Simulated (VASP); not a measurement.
## TiO2: workfunction calculation (part 1 of 2)

TiO2 (slab, 6 atoms in the cell), computed with Kohn-Sham DFT of a periodic cell, LDA, VASP PAW LDA potentials, recommended, no spin polarisation (VASP 6.6.1).

The structure derives from an entry of the Crystallography Open Database.

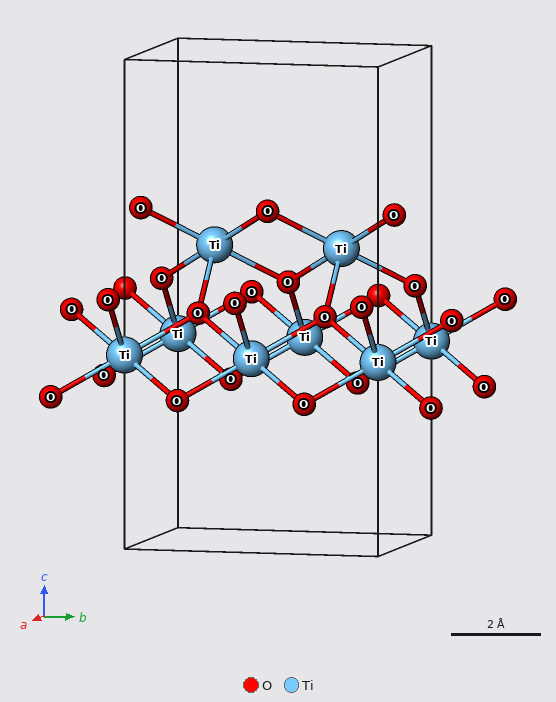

**Figure 1.** The structure as given in the input (ball-and-stick view of the 1 × 2 repeat of the cell, with the vacuum cut short, seen slightly off an axis; bonded neighbours outside the cell are drawn too). An atom can appear more than once, as a periodic image.

## INCAR
```
  PREC = Accurate
  ENCUT = 300
  EDIFF = 1E-7
  ISMEAR = 0
  SIGMA = 0.05
  LREAL = F
  LASPH = T
  NELM = 60
  ALGO = Normal
  ISIF = 2
  LWAVE = F
  LCHARG = T
  LDIPOL = T
  IDIPOL = 3
  DIPOL = 0.5 0.5 0.500
  LVHAR = T
  LVACPOTAV = T
  KPAR = 2
```

## KPOINTS
```
Automatic mesh
0
Gamma
  4 4 1
```

## POSCAR
```
TiO2
1.0
    4.5922000000      0.0000000000      0.0000000000
    0.0000000000      2.9574000000      0.0000000000
    0.0000000000      0.0000000000     14.0874253765
O Ti
4 2
Direct
    0.1950400000      0.5000000000      0.3549264586
    0.3049600000      0.0000000000      0.5179157869
    0.8049600000      0.5000000000      0.4820842131
    0.6950400000      0.0000000000      0.6450735414
    0.0000000000      0.0000000000      0.4185053359
    0.5000000000      0.5000000000      0.5814946641
```

Run on 2 threads of Intel Xeon (Sapphire Rapids), 256 GiB of memory available, shared host.

Command:
```bash
cat potpaw_LDA.64/O/POTCAR potpaw_LDA.64/Ti_sv/POTCAR > POTCAR
mpirun -np 2 vasp_std > vasp.out
```

## OSZICAR
```
N       E                     dE             d eps       ncg     rms          rms(c)
DAV:   1     0.468062533266E+03    0.46806E+03   -0.19955E+04   592   0.112E+03
DAV:   2    -0.419122931147E+01   -0.47225E+03   -0.46241E+03   680   0.399E+02
DAV:   3    -0.673926819589E+02   -0.63201E+02   -0.62967E+02   724   0.154E+02
DAV:   4    -0.723108148111E+02   -0.49181E+01   -0.49101E+01   736   0.370E+01
DAV:   5    -0.727135114124E+02   -0.40270E+00   -0.40265E+00   684   0.730E+00    0.287E+01
DAV:   6    -0.584481412836E+02    0.14265E+02   -0.12144E+02   708   0.966E+01    0.166E+01
DAV:   7    -0.573852969147E+02    0.10628E+01   -0.43149E+01   680   0.471E+01    0.946E+00
DAV:   8    -0.561180737086E+02    0.12672E+01   -0.75654E+00   680   0.223E+01    0.328E+00
DAV:   9    -0.561327343103E+02   -0.14661E-01   -0.80829E-01   704   0.564E+00    0.228E+00
DAV:  10    -0.561212302094E+02    0.11504E-01   -0.10391E+00   712   0.776E+00    0.156E+00
DAV:  11    -0.560811597169E+02    0.40070E-01   -0.25237E-01   736   0.332E+00    0.189E-01
DAV:  12    -0.560820445769E+02   -0.88486E-03   -0.11637E-02   732   0.719E-01    0.798E-02
DAV:  13    -0.560825396621E+02   -0.49509E-03   -0.16166E-03   712   0.246E-01    0.976E-02
DAV:  14    -0.560828380942E+02   -0.29843E-03   -0.38365E-03   708   0.394E-01    0.940E-02
DAV:  15    -0.560831842646E+02   -0.34617E-03   -0.48687E-04   724   0.138E-01    0.818E-02
DAV:  16    -0.560833773901E+02   -0.19313E-03   -0.16274E-03   692   0.262E-01    0.548E-02
DAV:  17    -0.560835726260E+02   -0.19524E-03   -0.22744E-04   696   0.101E-01    0.132E-02
DAV:  18    -0.560836576435E+02   -0.85017E-04   -0.27193E-05   776   0.307E-02    0.451E-03
DAV:  19    -0.560836786860E+02   -0.21043E-04   -0.11549E-05   708   0.231E-02    0.643E-03
DAV:  20    -0.560836899290E+02   -0.11243E-04   -0.47773E-06   608   0.136E-02    0.148E-03
DAV:  21    -0.560836911525E+02   -0.12234E-05   -0.56711E-07   592   0.609E-03    0.564E-04
DAV:  22    -0.560836913882E+02   -0.23570E-06   -0.52778E-08   344   0.235E-03    0.215E-04
DAV:  23    -0.560836914262E+02   -0.38059E-07   -0.34553E-08   336   0.138E-03
   1 F= -.56083691E+02 E0= -.56083691E+02  d E =-.105029E-15
```

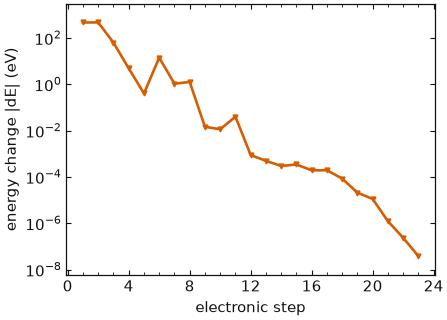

**Figure 2.** Convergence of the self-consistent field: energy change |dE| against the electronic step. It takes 23 electronic steps. The density is held fixed in the first few steps, and dE rises again when its update begins.

## Parts of OUTCAR
```
PREC = Accurate
   ENCUT = 300
   EDIFF = 1E-7
   ISMEAR = 0
   LREAL = F
   LASPH = T
   NELM = 60
   ISIF = 2

 ion  position               nearest neighbor table
   1  0.195  0.500  0.355-   5 1.95   5 1.95
   2  0.305  0.000  0.518-   6 1.95   6 1.95   5 1.98
   3  0.805  0.500  0.482-   5 1.95   5 1.95   6 1.98
   4  0.695  0.000  0.645-   6 1.95   6 1.95
   5  0.000  0.000  0.419-   3 1.95   3 1.95   1 1.95   1 1.95   2 1.98
   6  0.500  0.500  0.581-   2 1.95   2 1.95   4 1.95   4 1.95   3 1.98

  LATTYP: Found a simple orthorhombic cell.
 ALAT       =     2.9574000000
 B/A-ratio  =     1.5527828498
 C/A-ratio  =     4.7634494409

  Lattice vectors:

 A1 = (   0.0000000000,  -2.9574000000,   0.0000000000)
 A2 = (   4.5922000000,   0.0000000000,   0.0000000000)
 A3 = (   0.0000000000,   0.0000000000,  14.0874253765)

Analysis of symmetry for initial positions (statically):
=====================================================================
 Subroutine PRICEL returns:
 Original cell was already a primitive cell.

 Routine SETGRP: Setting up the symmetry group for a
 simple orthorhombic supercell.

 Subroutine GETGRP returns: Found  4 space group operations
 (whereof  2 operations were pure point group operations)
 out of a pool of  8 trial point group operations.

The static configuration has the point symmetry C_1h.
 The point group associated with its full space group is C_2v.

Analysis of symmetry for dynamics (positions and initial velocities):
=====================================================================
 Subroutine PRICEL returns:
 Original cell was already a primitive cell.

 Routine SETGRP: Setting up the symmetry group for a
 simple orthorhombic supercell.

 Subroutine GETGRP returns: Found  4 space group operations
 (whereof  2 operations were pure point group operations)
 out of a pool of  8 trial point group operations.

The dynamic configuration has the point symmetry C_1h.
 The point group associated with its full space group is C_2v.

 Subroutine INISYM returns: Found  4 space group operations
 (whereof  2 operations are pure point group operations),
 and found     1 'primitive' translations

----------------------------------------------------------------------------------------

                                     Primitive cell

  volume of cell :     191.3209

  direct lattice vectors                    reciprocal lattice vectors
     4.592200000  0.000000000  0.000000000     0.217760550  0.000000000  0.000000000
     0.000000000  2.957400000  0.000000000     0.000000000  0.338134848  0.000000000
     0.000000000  0.000000000 14.087425377     0.000000000  0.000000000  0.070985292

  length of vectors
     4.592200000  2.957400000 14.087425377     0.217760550  0.338134848  0.070985292

  position of ions in fractional coordinates (direct lattice)
     0.195040000  0.500000000  0.354926459
     0.304960000  0.000000000  0.517915787
     0.804960000  0.500000000  0.482084213
     0.695040000  0.000000000  0.645073541
     0.000000000  0.000000000  0.418505336
     0.500000000  0.500000000  0.581494664

  ion indices of the primitive-cell ions
   primitive index   ion index
                 1           1
                 2           2
                 3           3
                 4           4
                 5           5
                 6           6

----------------------------------------------------------------------------------------

 KPOINTS: Automatic mesh

Automatic generation of k-mesh.
 Grid dimensions read from file:
 generate k-points for:    4    4    1

 Generating k-lattice:

  Cartesian coordinates                     Fractional coordinates (reciprocal lattice)
     0.054440138  0.000000000  0.000000000     0.250000000  0.000000000  0.000000000
     0.000000000  0.084533712  0.000000000     0.000000000  0.250000000  0.000000000
     0.000000000  0.000000000  0.070985292     0.000000000  0.000000000  1.000000000

  Length of vectors
     0.054440138  0.084533712  0.070985292

  Shift w.r.t. Gamma in fractional coordinates (k-lattice)
     0.000000000  0.000000000  0.000000000

 Subroutine IBZKPT returns following result:
 ===========================================

 Found      9 irreducible k-points:

 Following reciprocal coordinates:
            Coordinates               Weight
  0.000000  0.000000  0.000000      1.000000
  0.250000  0.000000  0.000000      2.000000
  0.500000  0.000000  0.000000      1.000000
  0.000000  0.250000  0.000000      2.000000
  0.250000  0.250000  0.000000      4.000000
  0.500000  0.250000  0.000000      2.000000
  0.000000  0.500000  0.000000      1.000000
  0.250000  0.500000  0.000000      2.000000
  0.500000  0.500000  0.000000      1.000000
   k-points           NKPTS =      9   k-points in BZ     NKDIM =      9   number of bands    NBANDS=     28
   number of dos      NEDOS =    301   number of ions     NIONS =      6
   total plane-waves  NPLWV =  40320
   dimension x,y,z NGX =    28 NGY =   18 NGZ =   80
   dimension x,y,z NGXF=    56 NGYF=   36 NGZF=  160
   ions per type =               4   2
   NGX,Y,Z   is equivalent  to a cutoff of  10.14, 10.12,  9.44 a.u.
   NGXF,Y,Z  is equivalent  to a cutoff of  20.27, 20.24, 18.88 a.u.
 SYSTEM =  unknown system
   PREC   = accura    normal or accurate (medium, high low for compatibility)
   ISTART =      0    job   : 0-new  1-cont  2-samecut
   ICHARG =      2    charge: 1-file 2-atom 10-const
   ISPIN  =      1    spin polarized calculation?
   LNONCOLLINEAR =      F non collinear calculations
   LSORBIT =      F    spin-orbit coupling
   LASPH  =      T    aspherical Exc in radial PAW
   ENCUT  =  300.0 eV  22.05 Ry    4.70 a.u.   6.49  4.18 19.90*2*pi/ulx,y,z
   NELM   =     60;   NELMIN=  2; NELMDL= -5     # of ELM steps
   EDIFF  = 0.1E-06   stopping-criterion for ELM
   LREAL  =      F    real-space projection
   EDIFFG = 0.1E-05   stopping-criterion for IOM
   NSW    =      0    number of steps for IOM
   IBRION =     -1    ionic relax: 0-MD 1-quasi-New 2-CG
   NFREE  =      0    steps in history (QN), initial steepest desc. (CG)
   ISIF   =      2    stress and relaxation
   ISYM   =      2    0-nonsym 1-usesym 2-fastsym
   POTIM  = 0.5000    time-step for ionic-motion
   TEBEG  =    0.0;   TEEND  =   0.0 temperature during run
   PSTRESS=    0.0 pullay stress
   NELECT =      48.0000    total number of electrons
   NUPDOWN=      -1.0000    fix difference up-down
   EMIN   =  10.00;   EMAX   =-10.00  energy-range for DOS
   EFERMI =   0.00;   METHOD = LEGACY
   ISMEAR =     0;   SIGMA  =   0.05  broadening in eV -4-tet -1-fermi 0-gaus
   EFERMI_NEDOS =   21; number of points for ismear=-14 and -15
   IALGO  =     38    algorithm
   IMIX   =      4    mixing-type and parameters
     AMIX     =   0.40;   BMIX     =  1.00
     AMIX_MAG =   1.60;   BMIX_MAG =  1.00
  volume/ion in A,a.u.               =      31.89       215.18
  Fermi-wavevector in a.u.,A,eV,Ry     =   1.032526  1.951192 14.505312  1.066110
  Thomas-Fermi vector in A             =   2.166728
   LORBIT       =      0    0 simple, 1 ext, 2 COOP (PROOUT), +10 PAW based schemes
   GGA     = CA    functional components
   LHFCALC =     F    Hartree Fock is set to
   AEXX    =    0.0000 exact exchange contribution
   IVDW    =     0    specifies the selected vdW correction
   LEPSILON=     F    determine dielectric tensor
   LRPA    =     F    only Hartree local field effects (RPA)
 non-spin polarized calculation
 Gauss-broadening in eV      SIGMA  =   0.05
  energy-cutoff  :      300.00
  volume of cell :      191.32
 maximum number of plane-waves:      2280
 NGX is ok and might be reduce to    28
   NGX = 13   NGY =  9   NGZ = 39

 number of electron      47.9999914 magnetization

 dipolmoment           0.000000      0.000000      0.000000 electrons x Angstroem

 Free energy of the ion-electron system (eV)
  ---------------------------------------------------
  ext. energy  EPLUGINS =         0.00000000
  ---------------------------------------------------
  free energy    TOTEN  =       -56.08369143 eV

  energy without entropy =      -56.08369143  energy(sigma->0) =      -56.08369143

 E-fermi :  -3.6997     XC(G=0):  -5.0842     alpha+bet : -4.4649
```

Cost: the VASP run behind this needed 16 s of wall time on 2 MPI ranks of Intel Xeon Platinum 8488C (Sapphire Rapids). The machine was shared with other jobs.
